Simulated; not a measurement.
# Run report: CaAlSiH, single-point calculation

The run: single-point calculation of CaAlSiH (4 atoms in the cell). Method and program: DFT, r2SCAN, PAW with the program's default frozen-core files, scalar-relativistic; levels at fixed fractional wave vectors of a strained or displaced cell, no spin polarisation.

The structure derives from a Materials Project entry. It belongs to a series of runs on one base structure; here: under 10 GPa. Figures and captions count atoms from 1; the log counts them from 0 in places.

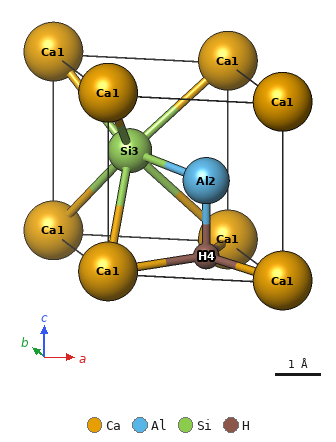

Fig. 1: The structure (ball-and-stick view of the cell of the calculation, seen slightly off an axis; atoms are numbered from 1 in the order of the input).

**Input**
```yaml
crystal:
  lattice:
    - [4.0486572988, 0.0, 0.0]
    - [-2.0243286494, 3.50624007197, 0.0]
    - [0.0, 0.0, 4.17732170096]
  atoms:
    - { symbol: Ca, position: [0.0, 0.0, 1.014667523616] }
    - { symbol: Al, position: [0.666666666667, 0.333333333333, 0.479699219943] }
    - { symbol: Si, position: [0.333333333333, 0.666666666667, 0.554225997192] }
    - { symbol: H, position: [0.666666666667, 0.333333333333, 0.058107259249] }
kpoints:
  mp_grid: { grid: [6, 6, 4] }
scf:
  occupations: { method: fixed }
  convergence: { dr2_threshold: 1.0e-10 }
hamiltonian:
  xc: r2scan
  pseudopotentials: { kind: paw }
output:
  forces: true
  stress: true
  eigenstates:
    kpoints:
      - [0.0, 0.0, 0.0]
      - [0.5, -0.5, 0.0]
      - [0.0, 0.5, 0.0]
      - [0.5, 0.0, 0.0]
      - [-0.666666667, 0.333333333, 0.0]
      - [0.0, 0.0, 0.5]
      - [-0.5, 0.0, -0.5]
      - [-0.5, 0.5, 0.5]
      - [0.0, -0.5, 0.5]
  eigenvalues: true
```

Hardware: 1 thread of Intel Xeon @ 2.90GHz (Ice Lake), 64 GiB of memory available, shared host.

Launched with:
```bash
dft run input.yaml --threads 1 --pin off --max-ram 3072MiB --backend cpu --events-out ev --progress --plain --runs-dir out
```

**Output**
```
Engine: dft, x86_64-unknown-linux-gnu
Pseudopotentials: kind: paw
Pseudopotential: Ca, paw, valence charge 10, recommended cutoff 500 eV (meta_gga), Ca.paw
Pseudopotential: Al, paw, valence charge 3, recommended cutoff 500 eV (meta_gga), Al.paw
Pseudopotential: Si, paw, valence charge 4, recommended cutoff 500 eV (meta_gga), Si.paw
Pseudopotential: H, paw, valence charge 1, recommended cutoff 500 eV (meta_gga), H.paw
Functional definition: r2SCAN
  parameter k0 = 0.174
  parameter k1 = 0.065
  parameter a1 = 4.9479
  exchange = r2scan_x(k0 = k0, k1 = k1, a1 = a1)
  correlation = r2scan_c
Crystal: 4 atoms, lattice volume = 59.299 Å³
Basis set: ecut = 500 eV, 1509 PW (Γ), exchange–correlation on 120×120×128 points (64 copies of the dense FFT grid, shifted against one another)
Bands: 13, of which v1, the nominal top of the filled ones, is band 9 counted from 1 (8 counted from 0)
Symmetry: 6 space group operations
Space group: P3m1 (ITA 156), of the structure as read, at distance tolerance 3.9e-5 Å
k-points: 24 of 144 (time reversal used)
Non-local potential: Ca, projectors of the file, l = 0: 3, l = 1: 2, l = 2: 2
Non-local potential: Al, projectors of the file, l = 0: 2, l = 1: 2, l = 2: 1
Non-local potential: Si, projectors of the file, l = 0: 2, l = 1: 2, l = 2: 2
Non-local potential: H, projectors of the file, l = 0: 2, l = 1: 1
PAW form: soft (Blöchl's): semilocal exchange-correlation on the pseudo side does not see the compensation charge
PAW frozen core: Ca, regenerated for the run's functional (the file was generated under x = pbe(κ = 0.804, μ = 0.2195149727645171), c = pbe(β = 0.06672455060314922))
PAW frozen core: Al, regenerated for the run's functional (the file was generated under x = pbe(κ = 0.804, μ = 0.2195149727645171), c = pbe(β = 0.06672455060314922))
PAW frozen core: Si, regenerated for the run's functional (the file was generated under x = pbe(κ = 0.804, μ = 0.2195149727645171), c = pbe(β = 0.06672455060314922))
PAW one-centre angular grid: Ca, 302 points (default); XC on 160 Gauss nodes
PAW one-centre angular grid: Al, 302 points (default); XC on 160 Gauss nodes
PAW one-centre angular grid: Si, 302 points (default); XC on 160 Gauss nodes
PAW one-centre angular grid: H, 302 points (default); XC on 160 Gauss nodes
Initial density: superposition of atomic densities (neutral atoms: chi_scale 0, normalization atom), corrected by the library's trained network
Initial wavefunctions: pseudopotential atomic-orbital guess
Functional: x = r2scan, c = r2scan; τ floored in thin density (d = 2e-4 eV/Å³)
SCF iter   1: F=—  HF=-3018.578192 eV  |F-HF|=—  |Δ(HF+E_count)|=         —  Δρ=5.48e-3  dr2=2.03e-2  dr2_τ=2.25e-2  ethr=1.77e-3  ⟨swp⟩=4.8  Hψ=1739  notcnv=0  defer=33
preconditioner: auto → none  [insulator: Δε(μ)=0.295 eV  Ē_g=7.969 eV  n_scr=8 (ndim 8)  ℏωp=15.2 eV  f_vac=0.000  ε∞_Penn≈4.7]
SCF iter   2: F=—  HF=-3018.663860 eV  |F-HF|=—  |Δ(HF+E_count)|=   8.57e-2  Δρ=2.38e-3  dr2=2.70e-3  dr2_τ=1.22e-4  ethr=1.13e-4  ⟨swp⟩=2.8  Hψ=776  notcnv=0  defer=46
SCF iter   3: F=—  HF=-3018.664782 eV  |F-HF|=—  |Δ(HF+E_count)|=   9.22e-4  Δρ=6.20e-4  dr2=1.49e-4  dr2_τ=2.26e-5  ethr=1.50e-5  ⟨swp⟩=2.4  Hψ=473  notcnv=0  defer=47
SCF iter   4: F=—  HF=-3018.664876 eV  |F-HF|=—  |Δ(HF+E_count)|=   9.32e-5  Δρ=1.35e-4  dr2=1.32e-5  dr2_τ=4.35e-7  ethr=8.25e-7  ⟨swp⟩=2.0  Hψ=440  notcnv=0  defer=48
SCF iter   5: F=—  HF=-3018.664874 eV  |F-HF|=—  |Δ(HF+E_count)|=   1.41e-6  Δρ=3.29e-5  dr2=6.35e-7  dr2_τ=3.60e-8  ethr=7.34e-8  ⟨swp⟩=2.1  Hψ=441  notcnv=0  defer=28
SCF iter   6: F=—  HF=-3018.664875 eV  |F-HF|=—  |Δ(HF+E_count)|=   2.92e-7  Δρ=1.06e-5  dr2=3.84e-8  dr2_τ=4.88e-9  ethr=3.53e-9  ⟨swp⟩=2.0  Hψ=498  notcnv=0  defer=13
SCF iter   7: F=—  HF=-3018.664875 eV  |F-HF|=—  |Δ(HF+E_count)|=   6.54e-8  Δρ=2.30e-6  dr2=2.46e-9  dr2_τ=1.24e-10  ethr=2.13e-10  ⟨swp⟩=2.0  Hψ=504  notcnv=0  defer=13
SCF iter   8: F=—  HF=-3018.664875 eV  |F-HF|=—  |Δ(HF+E_count)|=   2.56e-9  Δρ=4.42e-7  dr2=1.02e-10  dr2_τ=4.62e-12  ethr=1.37e-11  ⟨swp⟩=2.5  Hψ=476  notcnv=0  defer=13
SCF iter   9: F=-3018.664875 eV  HF=-3018.664875 eV  |F-HF|=1.00e-11  |Δ(HF+E_count)|=  1.46e-10  Δρ=1.42e-7  dr2=2.44e-11  dr2_τ=4.91e-13  ethr=1.00e-12  ⟨swp⟩=7.9  Hψ=1945  notcnv=0
SCF 1 converged in 9 iterations: F = -3018.664875 eV  dr2 = 2.44e-11
  greatest PAW one-centre occupation: 0.994 electrons in one spin orbital (limit 2), on the Ca atom at site 0 (counted from 0), in its partial waves of l = 0
```

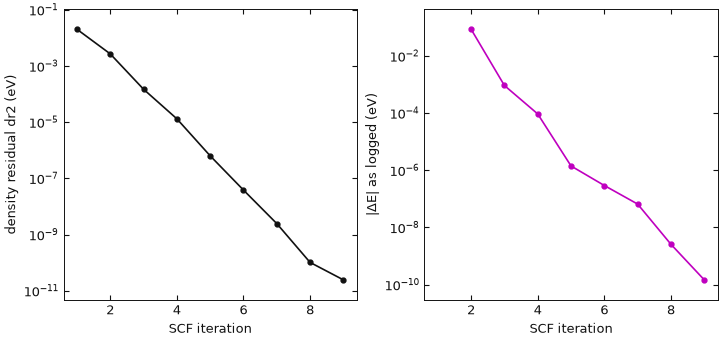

Fig. 2: Convergence of the self-consistent field: density residual dr2 and size of the energy change against the SCF iteration. The residual falls at every step.

```
NSCF: frozen V_eff on 9 k-points
SCF converged after 9 iterations
Free energy (F): -3018.664875 eV
Harris-Foulkes:  -3018.664875 eV  (|F-HF|=1.00e-11)
Internal energy: -3018.664875 eV  (E = F + TS)
E sigma→0 (E₀):  -3018.664875 eV
Fermi energy:    8.782030 eV
--- Per-component energies (eV) ---
  E_band       = -115.307321
  E_kinetic    = 361.721418
  E_local      = -762.943070  (includes V_loc(G=0)·N_el)
  E_nonlocal   = 101.047739
  E_hartree    = 264.653204
  E_xc         = -237.063268
  E_vxc        = -291.140199  (∫ρ·V_xc dr)
  E_paw        = -1857.736284  (= ΣΔE_a)
  E_vpaw       = -68.558380  (= ΣTr[D̂ρ^β])
  E_aug_tail   = -0.000437  (compensation charges beyond the density's cutoff)
  E_vtau       = 15.259131  (kinetic-family band-sum trace: ∫τ·v_τ [+ j·A + Jᵃ·Aᵃ] dr)
  E_ewald      = -887.986971
  E_core_change = -0.357206  (= ΣΔE_core)
  E_smearing   = -0.000000  (= −TS)
  E_closure    = 0.000000  (closes the sum)
  Σ components = -3018.664875   (vs F -3018.664875, Δ=0.00e0)
--- Forces (eV/Å), atoms counted from 1 ---
  atom   1  Ca     0.00000000     0.00000000     0.00002114
  atom   2  Al     0.00000000     0.00000000     0.00024220
  atom   3  Si     0.00000000    -0.00000000    -0.00014250
  atom   4  H      0.00000000    -0.00000000    -0.00018689
  max |Σ_I F_I| component: 6.61e-5 eV/Å
--- Stress (GPa, compression-positive) ---
        9.997875       0.000000       0.000000
        0.000000       9.997875       0.000000
        0.000000       0.000000       9.992298
  P = ⅓ Tr σ = 9.9960 GPa (99.960 kbar)
--- Band table (eV; the first three rows and the last of 24) ---
  k-point 0: bands = ["-33.8995", "-14.1476", "-14.0262", "-14.0262", "-2.7653", "4.0064", "6.8791", "6.9358", "6.9358", "10.0144", "11.0041", "11.0041", "12.6629"]
  k-point 1: bands = ["-33.8981", "-14.1847", "-14.0232", "-14.0232", "-2.3094", "2.4922", "7.2368", "7.2368", "7.9147", "10.0602", "10.0602", "10.9680", "12.0318"]
  k-point 2: bands = ["-33.8968", "-14.2212", "-14.0202", "-14.0202", "-1.6275", "1.1503", "7.6337", "7.6337", "8.7820", "9.6416", "9.6416", "10.8151", "10.8151"]
  k-point 23: bands = ["-33.8883", "-14.1840", "-14.1098", "-14.0901", "0.4107", "1.8280", "2.9655", "4.4411", "6.2134", "10.6231", "13.0068", "13.5325", "13.5480"]
```

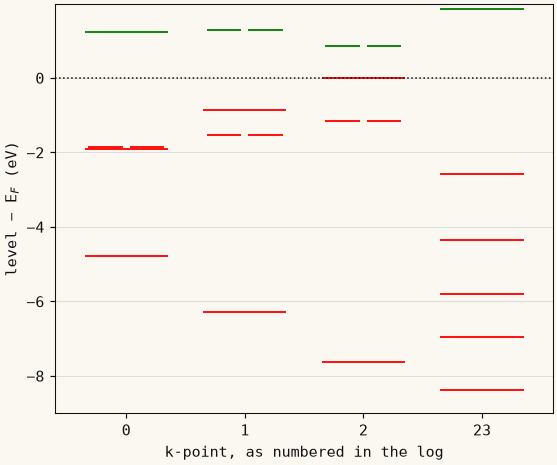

Fig. 3: Kohn–Sham levels near the Fermi level (dotted) at the few k-points that the log prints; levels within 0.02 eV of each other stand side by side. Among these points the highest filled and lowest empty levels are 0.86 eV apart; the gap on the full mesh, 0.33 eV, has an edge at a point that isn't printed.

**Summary**

- outcome: converged
- space group (tolerance 0.01 Å): P3m1 (156)
- electrons treated: 18
- free energy: −3018.6649 eV
- Fermi energy: 8.782 eV
- gap on the k-point mesh: 0.33 eV
- pressure: 10.00 GPa
- largest force (length of the vector): under 0.001 eV/Å
- wall time: 6.5 s
- peak memory: 0.48 GiB

**Notes**

The cell is under a pressure of 10.0 GPa at this level, so it is not at its equilibrium volume.
